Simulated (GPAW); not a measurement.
# Cd2TeSe (P3m1): the Te K absorption edge, part 2 of 3

What does one-electron theory with a core hole give for the Te K edge of Cd2TeSe (P3m1)?

GPAW 26.7.0; X-ray absorption from dipole matrix elements to empty bands, plane-wave PAW LDA.

So far. Step 2 (The field without a hole): The mesh shows no gap, so the system is treated as a metal and the core electron is put at the Fermi level (neutral cell). Step 3 (Spectrum without a core hole, Te atom 1): Main maxima below 27 eV (height): 6.8 eV (1.16). A K edge sees empty p states on the absorber.

## (5) Spectrum with XCH, Te atom 1

The holes are 7.8 Å apart. In GPAW the data set carries the hole's charge, so charge=0 means a charged cell and charge=-1 a neutral one. The excited electron is kept in the cell, where it fills the lowest empty states and screens the hole. After the field has converged, empty bands are computed with the density fixed and the dipole matrix elements are summed.

xas.py

```python
import numpy as np
from ase import Atoms
from ase.parallel import parprint, paropen
from gpaw import GPAW, PW, FermiDirac, Mixer, MixerDif, setup_paths
from gpaw.test import gen
setup_paths.insert(0, '.')
gen('Te', name='fch1s', xcname='LDA', corehole=(1, 0, 1), write_xml=True)
from gpaw.mpi import world
world.barrier()

atoms = Atoms('Te3Cd6Se3',
    cell=[[6.7369057, 3.88955432, 0],
     [0, -7.77910864, 0],
     [2.24563523, 3.88955432, -7.34132967]],
    scaled_positions=[[0.2092956, 0.7907044, 0.37211319],
     [0.54262894, 0.45737106, 0.37211319],
     [0.87596227, 0.12403773, 0.37211319],
     [0.0050358, 0.9949642, 0.98489259],
     [0.33836914, 0.66163086, 0.98489259],
     [0.67170247, 0.32829753, 0.98489259],
     [0.4945662, 0.83876714, 0.51630141],
     [0.82789953, 0.5054338, 0.51630141],
     [0.16123286, 0.17210047, 0.51630141],
     [0.3737694, 0.95956394, 0.87869181],
     [0.70710273, 0.6262306, 0.87869181],
     [0.04043606, 0.29289727, 0.87869181]],
    pbc=True)
atoms.calc = calc = GPAW(legacy_gpaw=True, mode=PW(430), xc='LDA', setups={0: 'fch1s'},
    kpts={'size': (3, 3, 3), 'gamma': True}, occupations=FermiDirac(0.1),
    charge=-1, mixer=Mixer(0.1, 5, 50), maxiter=150,
    convergence={'density': 0.0001}, txt='scf.txt')
energy = atoms.get_potential_energy() + calc.get_reference_energy()
ef = calc.get_fermi_level()
out = dict(energy=energy, fermi=ef, forces=atoms.get_forces().tolist())
parprint(f'all-electron energy {energy:.4f} eV, Fermi level {ef:.4f} eV')
ev = np.array([[calc.get_eigenvalues(k, s) for k in range(len(calc.get_ibz_k_points()))] for s in range(calc.get_number_of_spins())])
out['homo'], out['lumo'], out['counts'] = ev[ev < ef].max(), ev[ev > ef].min(), sorted(set((ev < ef).sum((0, 2)).tolist()))
out['filled'] = (ev[:, 0] < ef).sum(1).tolist()

from ase.units import Ha
from gpaw.xas import dipole_matrix_elements
nb = int(calc.get_number_of_electrons() / 2) + 231
top, nb = nb, nb + 8 + nb // 12
nscf = calc.fixed_density(kpts={'size': (3, 3, 3), 'gamma': True}, nbands=nb,
    convergence={'bands': top, 'eigenstates': 1e-5}, maxiter=60, txt='nscf.txt')
cell = atoms.cell.array
ops = [cell.T @ U.T @ np.linalg.inv(cell.T) for U in nscf.wfs.kd.symmetry.op_scc]
E = np.arange(-6, 34, 0.1)
fwhm = np.interp(E, [4, 25], [9.89, 9.89])
Y, X, zero, highest = 0, 0, 1e9, 1e9
for spin in range(nscf.get_number_of_spins()):
    wfs = nscf.wfs
    A = dipole_matrix_elements(wfs.setups[0])
    eps = np.zeros((wfs.kd.nibzkpts, nb))
    d = np.zeros((3, A.shape[1], wfs.kd.nibzkpts, nb), complex)
    for kpt in wfs.kpt_u:
        if kpt.s == spin and 0 in kpt.P_ani:
            eps[kpt.k] = kpt.eps_n * Ha
            d[:, :, kpt.k] = (kpt.weight * wfs.nspins / 2) ** 0.5 * np.inner(A, kpt.P_ani[0])
    world.sum(eps)
    world.sum(d)
    T = np.einsum('amkn,bmkn->abkn', d, d.conj()).real
    T = sum(np.einsum('ai,ijkn,bj->abkn', R, T, R) for R in ops) / len(ops)
    empty = eps > ef
    zero, highest = min(zero, eps[empty].min()), min(highest, eps[:, top - 1].min())
    lines = [(eps, T, empty)] if spin == 0 else lines + [(eps, T, empty)]
for eps, T, empty in lines:
    f = np.einsum('aakn->akn', T).reshape(3, -1)
    x = eps.ravel() - zero
    w = np.interp(x, E, fwhm) / 2.35482
    g = np.exp(-0.5 * ((E[:, None] - x) / w) ** 2) / (w * (2 * np.pi) ** 0.5)
    Y = Y + (f * empty.ravel()) @ g.T
    X = X + (f * ~empty.ravel()) @ g.T
out.update(E=E.round(2).tolist(), xas=Y.tolist(), xes=X.tolist(), zero=zero, valid=highest - zero, nk=len(eps), nb=nb)
for i in range(0, len(E), 10):
    parprint(f'{E[i]:7.2f}', *(f'{v:10.3e}' for v in Y[:, i]))
import json
with paropen('out.json', 'w') as f:
    json.dump(out, f)
```

Started as:

```console
$ OMP_NUM_THREADS=1 mpirun -n 4 gpaw python xas.py
```

Numbers of over 12 decimals in the logs are rounded to 6 here.

The program printed:

```text
Input parameters:
  charge: -1
  convergence: {density: 0.0001}
  kpts: {gamma: True,
         size: (3, 3, 3)}
  maxiter: 150
  mixer: {backend: pulay,
          beta: 0.1,
          method: separate,
          nmaxold: 5,
          weight: 50}
  mode: {ecut: 430.0,
         name: pw}
  occupations: {fixmagmom: False,
                name: fermi-dirac,
                width: 0.1}
  setups: {0: fch1s}

Initialize ...

[... PAW data sets ...]

Reference energy: -1632294.639544  # eV

Spin-paired calculation

[... convergence settings ...]
Symmetries present (total): 1
  [... symmetry matrices ...]

27 k-points: 3 x 3 x 3 Monkhorst-Pack grid
14 k-points in the irreducible part of the Brillouin zone
       k-points in crystal coordinates                weights
   0:     0.00000000    0.00000000    0.00000000          1/27
   1:     0.00000000    0.00000000    0.33333333          2/27
   2:     0.00000000    0.33333333   -0.33333333          2/27
   3:     0.00000000    0.33333333    0.00000000          2/27
   4:     0.00000000    0.33333333    0.33333333          2/27
   5:     0.33333333   -0.33333333   -0.33333333          2/27
   6:     0.33333333   -0.33333333    0.00000000          2/27
   7:     0.33333333   -0.33333333    0.33333333          2/27
   8:     0.33333333    0.00000000   -0.33333333          2/27
   9:     0.33333333    0.00000000    0.00000000          2/27
          ...
  13:     0.33333333    0.33333333    0.33333333          2/27

Wave functions: Plane wave expansion
  Cutoff energy: 430.000 eV
  Number of coefficients (min, max): 7771, 7796
  Pulay-stress correction: 0.000000 eV/Ang^3 (de/decut=0.000000)
  Using FFTW library
  Wavefunction extrapolation:
    Improved wavefunction reuse through dual PAW basis

Occupation numbers: Fermi-Dirac:
  width: 0.1000  # eV

Eigensolver
   Davidson(niter=2)

Densities:
  Coarse grid: 40*40*42 grid
  Fine grid: 80*80*84 grid
  Total Charge: 0.000000

Density mixing:
  Method: separate
  Backend: pulay
  Linear mixing parameter: 0.1
  old densities: 5
  Width of damping distribution: 1.1
  Damping of long wavelength oscillations: 50

[... Hamiltonian set-up ...]
Number of atoms: 12
Number of atomic orbitals: 78
Number of bands in calculation: 70
Number of valence electrons: 109
Bands to converge: occupied

... initialized

Initializing position-dependent things.

Density initialized from atomic densities
Creating initial wave functions:
  70 bands from LCAO basis set

                       Te

          Cd   Te    Cd

       Te
          Se Cd      SeCd

               Cd
             Se
       Cd

Atomic positions and initial magnetic moments

Positions:
   0 Te     2.245635   -3.889554   -2.731806    ( 0.0000,  0.0000,  0.0000)
   1 Te     4.491270    0.000000   -2.731806    ( 0.0000,  0.0000,  0.0000)
   2 Te     6.736906    3.889554   -2.731806    ( 0.0000,  0.0000,  0.0000)
   3 Cd     2.245635   -3.889554   -7.230421    ( 0.0000,  0.0000,  0.0000)
   4 Cd     4.491270    0.000000   -7.230421    ( 0.0000,  0.0000,  0.0000)
   5 Cd     6.736906    3.889554   -7.230421    ( 0.0000,  0.0000,  0.0000)
   6 Cd     4.491270   -2.593036   -3.790339    ( 0.0000,  0.0000,  0.0000)
   7 Cd     6.736906    1.296518   -3.790339    ( 0.0000,  0.0000,  0.0000)
   8 Cd     2.245635    1.296518   -3.790339    ( 0.0000,  0.0000,  0.0000)
   9 Se     4.491270   -2.593036   -6.450766    ( 0.0000,  0.0000,  0.0000)
  10 Se     6.736906    1.296518   -6.450766    ( 0.0000,  0.0000,  0.0000)
  11 Se     2.245635    1.296518   -6.450766    ( 0.0000,  0.0000,  0.0000)

Unit cell:
           periodic     x           y           z      points  spacing
  1. axis:    yes    6.736906    3.889554    0.000000    40     0.1611
  2. axis:    yes    0.000000   -7.779109    0.000000    40     0.1611
  3. axis:    yes    2.245635    3.889554   -7.341330    42     0.1748

  Lengths:   7.779109   7.779109   8.606197
  Angles:  116.868739  63.131261 120.000000

Effective grid spacing dv^(1/3) = 0.1789

iter:   1   -50.857484
iter:   2   -49.512961   -1.88  -1.24
iter:   3   -47.729666   -1.27  -1.31
iter:   4   -47.712160   -3.07  -1.56
iter:   5   -47.637129   -2.86  -1.61
iter:   6   -47.612104   -2.98  -2.25
iter:   7   -47.605411c  -3.67  -2.39
iter:   8   -47.604796c  -4.95  -3.03
iter:   9   -47.604524c  -4.81  -3.10
iter:  10   -47.604535c  -5.68  -3.43
iter:  11   -47.604517c  -6.44  -3.55
iter:  12   -47.604486c  -6.37  -3.65
iter:  13   -47.604474c  -6.96  -3.95
iter:  14   -47.604473c  -7.15  -4.12c
iter:  15   -47.604478c  -7.66c -4.20c

Converged after 15 iterations.

Dipole moment: (-1.356150, -2.348921, -25.756423) |e|*Ang

Energy contributions relative to reference atoms: (reference = -1632294.639544)

Kinetic:       +106.292250
Potential:     -101.379490
External:        +0.000000
XC:             -53.147438
Entropy (-ST):   -0.097733
Local:           +0.679067
SIC:             +0.000000
--------------------------
Free energy:    -47.653344
Extrapolated:   -47.604478

Showing only first 2 kpts
 Kpt  Band  Eigenvalues  Occupancy
  0    52      2.89296    2.00000
  0    53      2.91219    2.00000
  0    54      3.25265    2.00000
  0    55      4.72747    1.87323

  1    52      2.69471    2.00000
  1    53      2.71848    2.00000
  1    54      4.51681    1.98367
[...]
Fermi level: 4.99677

No gap
No difference between direct/indirect transitions

Forces in eV/Ang:
  0 Te    0.00000   -0.00000   -0.02699
  1 Te    0.00000    0.00000   -0.03620
  2 Te   -0.00000   -0.00000   -0.03213
  3 Cd   -0.00000    0.00000    0.15671
  4 Cd   -0.00000   -0.00000    0.87872
  5 Cd   -0.00000    0.00000    0.19523
  6 Cd    0.56319    0.32763   -0.40057
  7 Cd   -0.56533    0.32392   -0.40057
  8 Cd    0.00214   -0.65156   -0.40057
  9 Se   -0.06609   -0.03726    0.02181
 10 Se    0.06532   -0.03861    0.02181
 11 Se    0.00078    0.07587    0.02181
Scalar-relativistic atomic LDA calculation for Te (Tellurium, Z=52)
Core hole in 1s state (1s occupation: 1.0)
750 radial gridpoints.
|------------------------------------------------|
|------------------------------------------------|
[... the atom generator's iteration count ...]

Energy contributions:
-------------------------
Kinetic:    +5831.321357
XC:          -153.513662
Potential: -11291.352197
-------------------------
Total:      -5613.544503

state      eigenvalue         ekin         rmax
-----------------------------------------------
1s^1.0 : -1185.210848  1493.397688        0.018
2s^2.0 :  -184.998891   318.100813        0.100
2p^6.0 :  -168.074627   302.795167        0.080
3s^2.0 :   -37.640471    92.789286        0.288
3p^6.0 :   -31.872313    86.742867        0.280
3d^10.0:   -22.685311    79.709545        0.231
4s^2.0 :    -6.878637    26.496093        0.685
4p^6.0 :    -5.026799    23.022209        0.715
4d^10.0:    -2.212504    16.857816        0.777
5s^2.0 :    -0.963070     4.683437        1.695
5p^4.0 :    -0.571806     3.187339        1.973
-----------------------------------------------
(units: Bohr and Hartree)

Generating PAW setup
Kinetic energy of the core from tauc = 5969.273166888248
Cutoffs:
rc(s)=2.230
rc(p)=2.260
rc(d)=2.340
rc(vbar)=2.160
rc(comp)=2.160
rc(nct)=2.340

Kinetic energy of the core states: 5809.205126
Charge: 1.0
Core electrons: 45.0
Valence electrons: 6.0
Pseudo-core charge: 1.309408
Shape function alpha=2.143
Pseudo-electron charge 8.249732
state    eigenvalue         norm
--------------------------------
5s(2) :    -0.963070     1.337789
*s    :     0.036930
5p(4) :    -0.571806     1.066187
*p    :     0.428194
*d    :     0.000000
--------------------------------

Diagonalizing with gridspacing h=0.050

state   all-electron     PAW
-------------------------------
5s:      -0.963070    -0.968339
5p:      -0.571806    -0.574561
*d:                   -0.150635
*f:                   -0.022715
-------------------------------
all-electron energy -1632342.2440 eV, Fermi level 4.9968 eV
[...]
31.00  1.276e-08  1.278e-08  1.234e-08
  32.00  1.239e-08  1.242e-08  1.188e-08
  33.00  1.186e-08  1.190e-08  1.130e-08
```

Elapsed: 13 min, on 4 MPI ranks of Arm Neoverse N1, shared host; peak memory 0.67 GiB; 50 min of CPU time.

The Te K spectrum, Te atom 1, excited-electron core hole (neutral cell) (energy from the lowest empty level; intensity scaled to a mean of 1 over the first 20 eV; polarised curves are means over the symmetry-equivalent atoms):

| E (eV) | isotropic | ε ⊥ c | ε ∥ c |
| --- | --- | --- | --- |
| -2.0 | 0.45 | 0.45 | 0.47 |
| -0.5 | 0.64 | 0.63 | 0.66 |
| 1.0 | 0.82 | 0.81 | 0.84 |
| 2.5 | 0.97 | 0.96 | 0.99 |
| 4.0 | 1.06 | 1.06 | 1.08 |
| 5.5 | 1.10 | 1.09 | 1.11 |
| 7.0 | 1.08 | 1.08 | 1.09 |
| 8.5 | 1.04 | 1.04 | 1.05 |
| 10.0 | 1.01 | 1.01 | 1.01 |
| 11.5 | 0.98 | 0.98 | 0.98 |
| 13.0 | 0.97 | 0.98 | 0.97 |
| 14.5 | 0.98 | 0.99 | 0.97 |
| 16.0 | 0.99 | 1.00 | 0.97 |
| 17.5 | 1.00 | 1.01 | 0.99 |
| 19.0 | 1.02 | 1.02 | 1.00 |
| 20.5 | 1.03 | 1.02 | 1.03 |
| 22.0 | 1.03 | 1.03 | 1.05 |
| 23.5 | 1.05 | 1.03 | 1.07 |
| 25.0 | 1.06 | 1.04 | 1.09 |
| 26.5 | 1.07 | 1.06 | 1.09 |
| 28.0 | 1.07 | 1.07 | 1.08 |
| 29.5 | 1.06 | 1.07 | 1.05 |
| 31.0 | 1.03 | 1.05 | 1.01 |

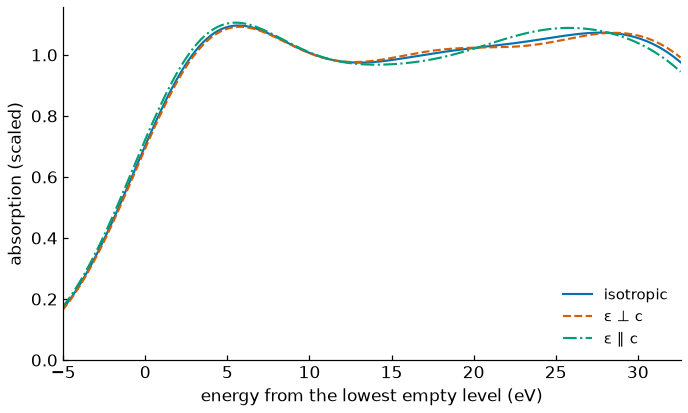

The Te K edge, Te atom 1, excited-electron core hole (neutral cell): main maxima at 5.6 eV.

Main maxima below 27 eV (height): 5.6 eV (1.10). 

## (6) Reference energy of the cell

The cell and mesh change for the next run, so it gets a reference energy of its own.

scf.py

```python
import numpy as np
from ase import Atoms
from ase.parallel import parprint, paropen
from gpaw import GPAW, PW, FermiDirac, Mixer, MixerDif, setup_paths
from gpaw.test import gen
setup_paths.insert(0, '.')
gen('Te', name='nch1s', xcname='LDA', corehole=(1, 0, 0), write_xml=True)
from gpaw.mpi import world
world.barrier()

atoms = Atoms('TeCd2Se',
    cell=[[-2.24563523, -3.88955432, 0],
     [-4.49127047, 0, 0],
     [0, 0, -7.34132967]],
    scaled_positions=[[0, 0, 0.37211319],
     [0, 0, 0.98489259],
     [0.66666667, 0.66666667, 0.51630141],
     [0.66666667, 0.66666667, 0.87869181]],
    pbc=True)
atoms.calc = calc = GPAW(legacy_gpaw=True, mode=PW(430), xc='LDA', setups={0: 'nch1s'},
    kpts={'size': (5, 5, 3), 'gamma': True}, occupations=FermiDirac(0.1),
    charge=0, mixer=Mixer(0.1, 5, 50), maxiter=150,
    convergence={'density': 0.0001}, txt='scf.txt')
energy = atoms.get_potential_energy() + calc.get_reference_energy()
ef = calc.get_fermi_level()
out = dict(energy=energy, fermi=ef, forces=atoms.get_forces().tolist())
parprint(f'all-electron energy {energy:.4f} eV, Fermi level {ef:.4f} eV')
ev = np.array([[calc.get_eigenvalues(k, s) for k in range(len(calc.get_ibz_k_points()))] for s in range(calc.get_number_of_spins())])
out['homo'], out['lumo'], out['counts'] = ev[ev < ef].max(), ev[ev > ef].min(), sorted(set((ev < ef).sum((0, 2)).tolist()))
out['filled'] = (ev[:, 0] < ef).sum(1).tolist()
import json
with paropen('out.json', 'w') as f:
    json.dump(out, f)
```

Started as:

```console
$ OMP_NUM_THREADS=1 mpirun -n 4 gpaw python scf.py
```

The program printed:

```text
Input parameters:
  convergence: {density: 0.0001}
  kpts: {gamma: True,
         size: (5, 5, 3)}
  maxiter: 150
  mixer: {backend: pulay,
          beta: 0.1,
          method: separate,
          nmaxold: 5,
          weight: 50}
  mode: {ecut: 430.0,
         name: pw}
  occupations: {fixmagmom: False,
                name: fermi-dirac,
                width: 0.1}
  setups: {0: nch1s}

Initialize ...

[...]
5s(2) :    -0.563619     1.261507
*s    :     0.436381
5p(4) :    -0.224650     1.044190
*p    :     0.775350
*d    :     0.000000
--------------------------------

Diagonalizing with gridspacing h=0.050

state   all-electron     PAW
-------------------------------
5s:      -0.563619    -0.566817
5p:      -0.224650    -0.225887
*d:                    0.033165
*f:                    0.071329
-------------------------------
all-electron energy -554739.5912 eV, Fermi level 3.3696 eV
[key lines of the parts left out:]
Converged after 13 iterations.
Dipole moment: (-2.131833, -1.230815, -8.685186) |e|*Ang
Free energy:    -12.992334
Fermi level: 3.36957
```

The job ended after 18 s (4 MPI ranks; peak memory 0.2 GiB; 71 s of CPU time).

(Part 2 of 3 ends here.)

[Banner, clock and machine lines of the logs are left out without a mark of their own.]

[Logs are printed without paths, hosts, clocks, repeated set-up lines and the standing remarks that a program may print on its own settings, such as how far it seeks lower states.]

[Hosts, paths, dates, database ids (printed as entryN), source tags and the programs' standing remarks are cut or masked in the printed files.]

[Lists of maxima count a maximum above −3 eV only where it reaches 4 % of the highest in the window and stands out from its surroundings by 2 % of it (1.5 % where it reaches 55 %); shoulders and weaker maxima are passed over, and of the rest the first, up to two pre-edge ones and the few strongest are named.]
